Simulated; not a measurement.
**SiC (F-43m):Nb_Si, thermodynamic levels from a 54-atom cell**

Aim: at which Fermi levels does Nb_Si in SiC (F-43m) change its charge? The model is a cell of 54 host atoms with 1 Si taken out and 1 Nb put in.

Program: an electronic-structure code. Level of theory: place-levels on r2SCAN runs: charge-transition levels and formation energies with image-charge correction and potential alignment at the atomic sites; PAW set soft_1. Results are calculated unless marked as measured.

Experimental background.

For SiC, cubic 3C zincblende (literature value), “Insight into the structural, elastic and electronic properties of a new orthorhombic 6O-SiC polytype” (2020, pmc:7200658) quotes earlier work: band gap (indirect gap) 2.4 eV [literature value; measurement temperature and method not stated].

## Step 1: Starting point

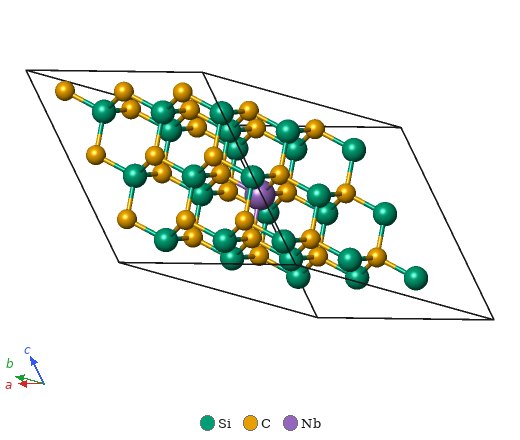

The starting structure, seen from a free direction (silicon teal, carbon orange, niobium purple).

The cell holds 54 atoms: 26 Si, 27 C and 1 Nb. Its edges and angles: a = 9.242 Å, b = 9.242 Å, c = 9.242 Å, α = 60.0°, β = 60.0°, γ = 60.0°. It derives from SiC (space group F-43m). Nearest the centre at fractional (0.333, 0.667, 0.667): Nb35 at 0.00 Å, C30 at 1.89 Å, C34 at 1.89 Å, C36 at 1.89 Å, C18 at 1.89 Å, Si25 at 3.08 Å, Si23 at 3.08 Å, Si13 at 3.08 Å.

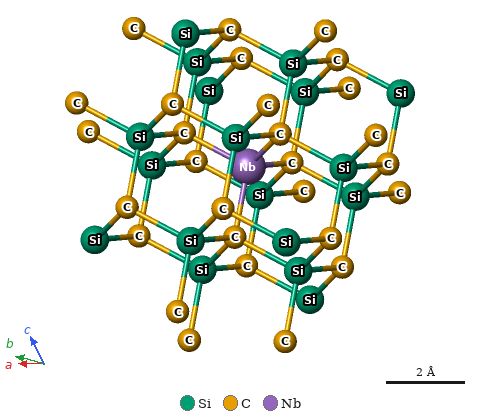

The atoms within 5 Å of the centre.

Structure file:

```xyz
54
Lattice="0.0000 6.5349 6.5349 6.5349 0.0000 6.5349 6.5349 6.5349 0.0000" Properties=species:S:1:pos:R:3 pbc="T T T"
Si    0.0000    0.0000    0.0000
C     1.0891    1.0891    1.0891
Si    2.1783    2.1783    0.0000
C     3.2674    3.2674    1.0891
Si    4.3566    4.3566    0.0000
C     5.4457    5.4457    1.0891
Si    2.1783    0.0000    2.1783
C     3.2674    1.0891    3.2674
Si    4.3566    2.1783    2.1783
C     5.4457    3.2674    3.2674
Si    6.5349    4.3566    2.1783
C     7.6240    5.4457    3.2674
Si    4.3566    0.0000    4.3566
C     5.4457    1.0891    5.4457
Si    6.5349    2.1783    4.3566
C     7.6240    3.2674    5.4457
Si    8.7132    4.3566    4.3566
C     9.8023    5.4457    5.4457
Si    0.0000    2.1783    2.1783
C     1.0891    3.2674    3.2674
Si    2.1783    4.3566    2.1783
C     3.2674    5.4457    3.2674
Si    4.3566    6.5349    2.1783
C     5.4457    7.6240    3.2674
Si    2.1783    2.1783    4.3566
C     3.2674    3.2674    5.4457
Si    4.3566    4.3566    4.3566
C     5.4457    5.4457    5.4457
Si    6.5349    6.5349    4.3566
C     7.6240    7.6240    5.4457
Si    4.3566    2.1783    6.5349
C     5.4457    3.2674    7.6240
Si    6.5349    4.3566    6.5349
C     7.6240    5.4457    7.6240
Nb    8.7132    6.5349    6.5349
C     9.8023    7.6240    7.6240
Si    0.0000    4.3566    4.3566
C     1.0891    5.4457    5.4457
Si    2.1783    6.5349    4.3566
C     3.2674    7.6240    5.4457
Si    4.3566    8.7132    4.3566
C     5.4457    9.8023    5.4457
Si    2.1783    4.3566    6.5349
C     3.2674    5.4457    7.6240
Si    4.3566    6.5349    6.5349
C     5.4457    7.6240    7.6240
Si    6.5349    8.7132    6.5349
C     7.6240    9.8023    7.6240
Si    4.3566    4.3566    8.7132
C     5.4457    5.4457    9.8023
Si    6.5349    6.5349    8.7132
C     7.6240    7.6240    9.8023
Si    8.7132    8.7132    8.7132
C     9.8023    9.8023    9.8023
```

The host's dielectric constants go in as inputs: 7.06 for the electrons alone, 10.43 with the ions, computed on the host (DFPT, PBEsol, on the r2SCAN cell), and a cell off the functional's own equilibrium shifts the ionic part.

The cell's shortest repeat is 9.2 Å.

## Step 2: The runs of each charge state

Levels follow from differences of total energies between charge states, each relaxed by itself.

Random displacements of about 0.05 Å break the site symmetry at the start, so that the relaxation can reach a distorted minimum if there is one. Forces are taken on a 2×2×2 shifted mesh. The cell holds 1 electron more than the neutral one, with a uniform background that keeps it neutral on the whole.

The sampling was tested on the host first: at the k-points planned (1x1x1 shifted 0.25 0.25 0.25) its energy lies 0.119 eV an atom from the dense-mesh value, so the final energies take a denser sampling.

One of the inputs; charge, spin and start change from state to state.

The input, qm1.relax/input.yaml:

```yaml
crystal:
  lattice:
    - [0.0, 2.17829624, 2.17829624]
    - [2.17829624, 0.0, 2.17829624]
    - [2.17829624, 2.17829624, 0.0]
  atoms:
    - { symbol: Si, position: [0.0, 0.0, 0.0] }
    - { symbol: C, position: [0.25, 0.25, 0.25] }
  supercell: [3, 3, 3]
  defects: [{ substitution: { at: 34, symbol: Nb } }]
total_charge: -1
basis:
  ecutwfc: 500
  xc_grid: 2
hamiltonian:
  xc: r2scan
  pseudopotentials: { kind: paw, paw: { folder: soft_1 } }
kpoints:
  mp_grid: { grid: [2, 2, 2], shift: [0.5, 0.5, 0.5] }
scf:
  occupations: { method: fixed }
  max_iter: 80
output:
  forces: true
  charged_corrections: { epsilon: 7.06, static_epsilon: 10.43 }
relax:
  f_tol: 0.02
  max_steps: 80
  random_displacement: { amplitude: 0.05, seed: 212 }
checkpoint:
  write: "../qm1.relax.run"
  compress: false
  write_wavefunctions: true
  write_every: 100000
```

On the command line:

```console
$ dft run input.yaml --threads 4 --pin off --max-ram 7536MiB --backend cpu --events-out ev --progress --plain --runs-dir out
```

The run of this state that the levels use, under r2SCAN:

The input, qm1.point/input.yaml:

```yaml
crystal:
  checkpoint: "../qm1.relax.run"
  host: checkpoint
total_charge: -1
basis:
  ecutwfc: 500
  xc_grid: 2
hamiltonian:
  xc: r2scan
  pseudopotentials: { kind: paw, paw: { folder: soft_1 } }
kpoints:
  mp_grid: { grid: [2, 2, 2], shift: [0.5, 0.5, 0.5] }
scf:
  occupations: { method: fixed }
  max_iter: 80
output:
  forces: true
  eigenvalues: true
  charged_corrections:
    epsilon: 7.06
    static_epsilon: 10.43
    defect_position: [0.333333, 0.666667, 0.666667]
  eigenstates: { localisation: true }
  populations: true
  band_densities: [{ bands: [v1, v1] }, { bands: [c1, c1] }]
  write_density: true
  write_potential: true
  volumetric_format: npy
  elf: true
checkpoint:
  read: "../qm1.relax.run"
  write: "../qm1.point.run"
  compress: false
  write_wavefunctions: false
  write_every: 100000
```

Relaxations under r2SCAN at a 2×2×2 shifted mesh; times on 4 threads of Arm Neoverse V1, shared host:

```
charge  moment (μB)  occupations    outcome  steps  largest displacement against the far atoms (Å)     time
    −1            0        fixed  converged      6                                            0.19  2.8 min
    −1            2        fixed  converged      6                                            0.18  8.1 min
     0            1        fixed  converged      6                                            0.17  6.8 min
    +1            0        fixed  converged      5                                            0.13  2.3 min
    +1            2        fixed  converged      9                                            0.16   12 min
```

Single points under r2SCAN at a 2×2×2 shifted mesh; times on 4 threads of Arm Neoverse V1, shared host:

```
charge  moment (μB)  occupations    outcome  time
    −1            0        fixed  converged  27 s
    −1            2        fixed  converged  63 s
     0            1        fixed  converged  54 s
    +1            0        fixed  converged  23 s
    +1            2        fixed  converged  53 s
```

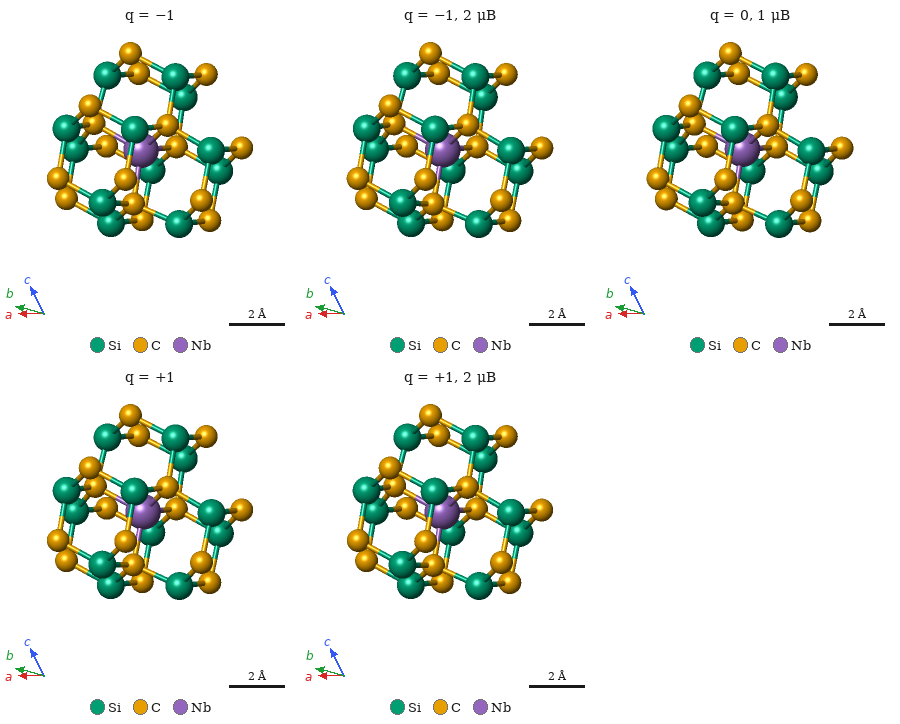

The structures near the centre after relaxation with r2SCAN, by charge.

Distances (Å) from Nb35 to the nearest atoms after relaxation with r2SCAN:

```
charge  moment (μB)      1.      2.      3.      4.       5.       6.
    −1            0  C 2.01  C 2.03  C 2.06  C 2.06  Si 3.05  Si 3.05
    −1            2  C 2.05  C 2.06  C 2.06  C 2.06  Si 3.09  Si 3.09
     0            1  C 2.02  C 2.03  C 2.03  C 2.04  Si 3.08  Si 3.09
    +1            0  C 2.01  C 2.01  C 2.01  C 2.02  Si 3.11  Si 3.11
    +1            2  C 2.02  C 2.03  C 2.04  C 2.04  Si 3.08  Si 3.09
```

## Step 3: Placing the levels, r2SCAN

A charged cell interacts with its images and the background, and its potential has another zero than the host's. place-levels removes the first by a point-charge model, screened by the static dielectric constant since the ions have relaxed around the charge, and the second by comparing potentials at atoms far from the defect.

The host is a run of the defect-free crystal in the same cutoffs, grids and k-points, so that basis and sampling errors cancel in part in the differences. The host is run in a cell of 2 atoms on a matching mesh. Its band edges are searched through the zone by a band path, so the gap is smaller than, or equal to, that on the mesh. Chemical potentials are energies per atom of Si (diamond) and Nb (bcc), run with the same functional and cutoff.

The input, levels.point.yaml:

```yaml
host:
  run: host.point.run
states: [qm1.point.run, qm1_M2.point.run, q0_M1.point.run, qp1.point.run, qp1_M2.point.run]
geometry_from:
  qm1.point.run: qm1.relax.run
  qm1_M2.point.run: qm1_M2.relax.run
  q0_M1.point.run: q0_M1.relax.run
  qp1.point.run: qp1.relax.run
  qp1_M2.point.run: qp1_M2.relax.run
  host.point.run: host.relax.run
chemical_potentials:
  Si:
    energy: -639.06578
    dataset: <sha256 of the dataset>
  Nb:
    energy: -4563.656891
    dataset: "<sha256 of the dataset>"
epsilon: 7.06
static_epsilon: 10.43
vertical:
  - { from: qm1.point.run, to: qm1.point_neutral.run }
  - { from: qm1_M2.point.run, to: qm1_M2.point_neutral.run }
  - { from: qp1.point.run, to: qp1.point_neutral.run }
  - { from: qp1_M2.point.run, to: qp1_M2.point_neutral.run }
```

On the command line:

```console
$ dft place-levels levels.point.yaml -- --threads 4 --pin off --max-ram 7536MiB
```

Numbers of over 12 decimals in the logs are rounded to 6 here.

Log:

```text
[... repeated set-up lines and file paths are left out, and long positions are rounded to six places ...]
(+1/0) 1.761 eV above the valence edge (+1.800 eV without the band-filling correction), in the conduction band; not on the lower envelope
(0/-1) 1.710 eV above the valence edge (+2.276 eV without the band-filling correction), 0.000 eV under the conduction edge; not on the lower envelope
(+1/-1) 1.736 eV above the valence edge (+2.038 eV without the band-filling correction), in the conduction band: charges between them are lowest nowhere
formation energy of charge +1: +1.619 eV with the Fermi level at the valence edge
formation energy of charge 0: +3.380 eV with the Fermi level at the valence edge
formation energy of charge -1: +5.090 eV with the Fermi level at the valence edge
vertical -1 to 0: no energy, since no alignment is typed
  the change from vertical[0].from (qm1.point.run) to vertical[0].to (qm1.point_neutral.run): by its potential at epsilon 7.06 it stands at 0.355 0.690 0.709, with an rms radius of about 3.9 Å (2.3 2.3 2.1 Å across the planes of the cell's vectors); [...]
[...]
of vertical[0].from (qm1.point.run): it parts from the run at its places by a charge that spreads by about 2.3 Å along one vector (1.3 Å or more is wide), by its potential at epsilon 7.06, taken for that of held ions (one typed too small widens it), where [...]
  of vertical[0].to (qm1.point_neutral.run): stability_check_not_made
  of vertical[1].from (qm1_M2.point.run): its moments are held at its close (magnetization.spin_locking), by a field of 0.129 eV a Bohr magneton, and its energy and levels are of the state that this holds: a run that lets them go can end lower; [...]
  of vertical[1].to (qm1_M2.point_neutral.run): stability_check_not_made
  of vertical[2].from (qp1.point.run): it parts from the run at its places by a charge that spreads by about 1.9 Å along one vector (1.3 Å or more is wide), by its potential at epsilon 7.06, taken for that of held ions (one typed too small widens it), where [...]
  of vertical[2].to (qp1.point_neutral.run): stability_check_not_made
  of vertical[3].from (qp1_M2.point.run): its moments are held at its close (magnetization.spin_locking), by a field of 1.140 eV a Bohr magneton, and its energy and levels are of the state that this holds: a run that lets them go can end lower; [...]
  of vertical[3].to (qp1_M2.point_neutral.run): stability_check_not_made
```

The job ended after 0.55 s (4 threads of Arm Neoverse V1, shared host).

Levels between the charges placed, in eV above the valence top:

```
        gap (eV)  (+1/0)  (0/−1)
r2SCAN      1.71    1.76    1.71
```

Corrections by state:

```
charge  moment (μB)  image terms and alignment (eV)  band filling (eV)  ε used  over the lowest of its charge, as the program ranks them, band filling apart (eV)
    +1          0.0                           0.571                  -   10.43                                                                              0.000
     0          1.0                           0.000             -0.038       -                                                                              0.000
    −1          0.0                          -0.196             -0.604   10.43                                                                              0.000
    +1          2.0                           0.485                  -   10.43                                                                              2.213
    −1          2.0                          -0.161                  -   10.43                                                                              0.192
```

The charged structures listed were also run neutral, and place-levels reads from each pair, by the potential or the spins, how wide the charge is by which they differ; that can be the carrier of either run.

```
charge  rms radius (Å)  spread where it is widest against the cell (Å)  wide from (Å)  reading
    +1             3.2                                            1.88           1.31     wide
    −1             3.9                                            2.31           1.31     wide
```

The neutral runs of these pairs need not share the spin of the lowest neutral state, and very wide values only mean spread over the cell.

From the program's caveats on the states, each cut to its opening words:

- charge +1: it parts from the run at its places by a charge that spreads by about 1.9 Å along one vector (1.3 Å or more is wide), by its potential at epsilon 7.06, taken [...]
- charge 0 (1 μB): a band-filling correction moves a carrier to the host's band edge, which changes its energy by -0.038 eV
- charge 0 (1 μB), +1 (2 μB), −1 (2 μB): flagged: stability check not made
- charge −1: it parts from the run at its places by a charge that spreads by about 2.3 Å along one vector (1.3 Å or more is wide), by its potential at epsilon 7.06, taken [...]
- charge −1: a band-filling correction moves a carrier to the host's band edge, which changes its energy by -0.604 eV
- charge −1: its alignment with the host at atomic sites is doubtful: the mean over the far sites moves by +0.0597 eV from their farther parts to their nearer, more than [...]
- charge +1 (2 μB): it parts from the run at its places by a charge that spreads by about 2.7 Å along one vector (1.3 Å or more is wide), by its potential at epsilon 7.06, taken [...]
- charge +1 (2 μB): its alignment with the host at atomic sites is doubtful: the mean over the far sites moves by +0.1235 eV from their farther parts to their nearer, more than [...]
- charge +1 (2 μB): its moments are held at its close (magnetization.spin_locking), by a field of 1.140 eV a Bohr magneton, and its energy and levels are of the state that this [...]
- charge +1 (2 μB): filled levels lie above empty ones at the fixed electron count
- charge −1 (2 μB): its alignment with the host at atomic sites is doubtful: the mean over the far sites moves by +0.1268 eV from their farther parts to their nearer, more than [...]
- charge −1 (2 μB): its moments are held at its close (magnetization.spin_locking), by a field of 0.129 eV a Bohr magneton, and its energy and levels are of the state that this [...]

Chemical potentials of the elements' reference phases, run alike. Formation energy by charge state (elemental references; gap 1.71 eV):

```
charge  at valence top (eV)  at conduction bottom (eV)  correction included (eV)
    +1                 1.62                       3.33                      0.57
     0                 3.38                       3.38                     -0.04
    −1                 5.09                       3.38                     -0.80
```

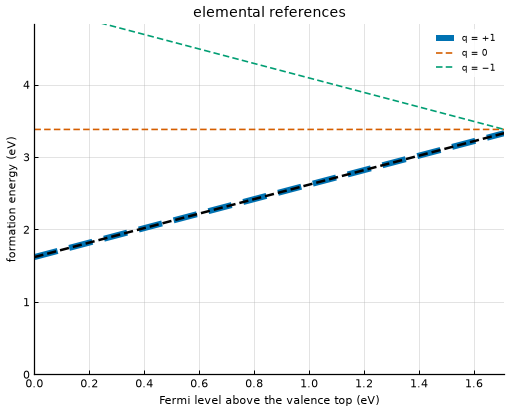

Formation energy against Fermi level; the thick line follows the lowest charge state.

Charge transition levels, in eV, zero at the valence-band top of the host:

```
       conduction bottom  valence top
Nb_Si               1.71         0.00
```

```
         level  energy (eV)
Nb_Si  (+1/−1)         1.74
```

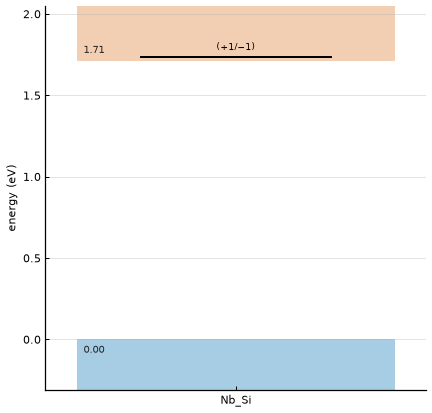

Charge transition levels. Shaded: valence and conduction bands.

## Step 4: Summary of results

```yaml
gap_of_the_host: 1.71 eV (r2SCAN)
level_plus_1_over_0: 1.76 eV above the valence top, past the conduction bottom, not a change between lowest states (1.80 eV above the valence top without the band-filling term)
level_0_minus_1: 1.71 eV above the valence top, at the conduction bottom, not a change between lowest states (2.28 eV above the valence top without the band-filling term)
lowest_of_the_charges_placed_just_above_the_valence_top_0p02_ev: +1
lowest_of_the_charges_placed_just_below_the_conduction_bottom_0p02_ev: +1
lowest_formation_energy_at_mid_gap_of_the_charges_run_elemental_references: 2.47 eV
```

In words: Of the charges placed (−1, 0 and +1), +1 is the lowest from 0.02 eV above the valence top to 0.02 eV below the conduction bottom, a gap of 1.71 eV. Charges above +1 were not placed, so these runs say nothing of levels that involve them. States placed: +1 at 0 μB and 2 μB; 0 at 1 μB; −1 at 0 μB and 2 μB. Other spin states or structures, where not listed, weren't placed. The program finds carriers beyond a band edge of the host and adds a band-filling term at charge −1 (-0.60 eV) and 0 (-0.04 eV); steps to such a charge show no bound level, and a defect level inside a band would be read the same way. Nb is taken at its element; compounds, which aren't counted here, bound the chemical potentials and would shift these formation energies. The program doubts the alignment of potentials for at least one state, a sign that the cell is small. Keep in mind: r2SCAN makes the gap too small and tends to spread out bound carriers.

Computed beside measured:

| quantity | measured | r2SCAN |
| --- | --- | --- |
| band gap (least gap of the host) (eV) | 2.4 | 1.71 (-0.69 eV) |

Measured values from pmc:7200658 (2020).

**Verdict.** The band gap is off by -0.69 eV: a clear miss. Local and semilocal functionals usually give gaps below the measured ones. Zero-point and thermal motion shift the measured gap.

[Logs are printed without paths, hosts, clocks, repeated set-up lines and the standing remarks that a program may print on its own settings, such as how far it seeks lower states.]

[Hosts, paths, dates, database ids (printed as entryN), source tags and the programs' standing remarks are cut or masked in the printed files.]

[Where a table of states has a column of steps, it counts the stored structures, which are thinned; the runs took as many ionic steps or more.]

[A defect's name tells the site on which it was built; relaxed atoms can leave that site.]

[For some hosts the program warned that the k-mesh of the response run may be too coarse for force constants and the static dielectric constant; such warnings are not shown here.]
